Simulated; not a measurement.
# How the valence spectrum of Cs₂CdCl₄ changes with photon energy

Cs₂CdCl₄, tetragonal, space group I4/mmm (No. 139), with a = 5.260 Å and c = 16.880 Å. Calculated with the PBEsol functional (a plane-wave cutoff of 420 eV and 6 × 6 × 6 k-points); the density of states was taken on 12 × 12 × 12 k-points. Each shell's density of states is weighted with its atomic cross section and broadened (Gaussian of 0.1 eV, Lorentzian of 0.1 eV growing by 0.08 eV per eV of depth).

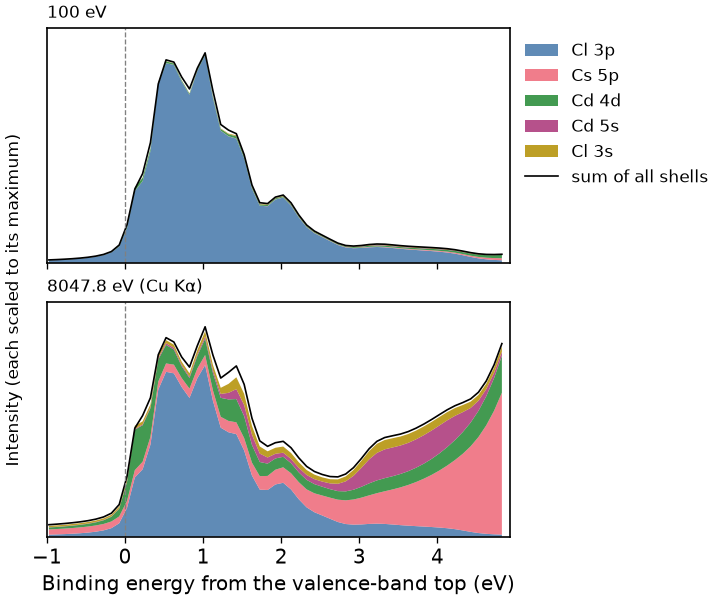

At 100 eV the plotted intensity is nearly all Cl 3p (96 %). At 8047.8 eV the plotted intensity is a mix of Cl 3p (41 %), Cs 5p (27 %) and Cd 4d (14 %). The share of Cs 5p grows the most on going to the higher photon energy. Between 100 and 8047.8 eV the cross section per electron falls by a factor of 110000 for Cl 3p and of 1300 for Cs 5p. Other strong lines lie outside the plot: a mix of Cs 5p and Cd 4d at 6.1 eV, Cl 3s at 12.9 eV (with 8047.8 eV photons) and Cs 5s at 19.3 eV (with 8047.8 eV photons). Measured levels of such inner shells lie deeper. Spin–orbit coupling, left out here, splits the Cd 4d and Cs 5p lines. With the lifetime broadening chosen here, their tails reach into the plot and count in the shares.

Kohn–Sham levels stand in for ionisation energies here, which is an approximation. Spin–orbit coupling is left out; it splits the Cs 5p level in two, over 1 eV apart.

Cost of the run (SCF, bands and DOS, PBEsol, Cs2CdCl4, 7 atoms, k-mesh 6×6×6, cutoff 420 eV, dense mesh 12×12×12): 77 s of wall time on 4 threads of AMD EPYC 7571, shared host.
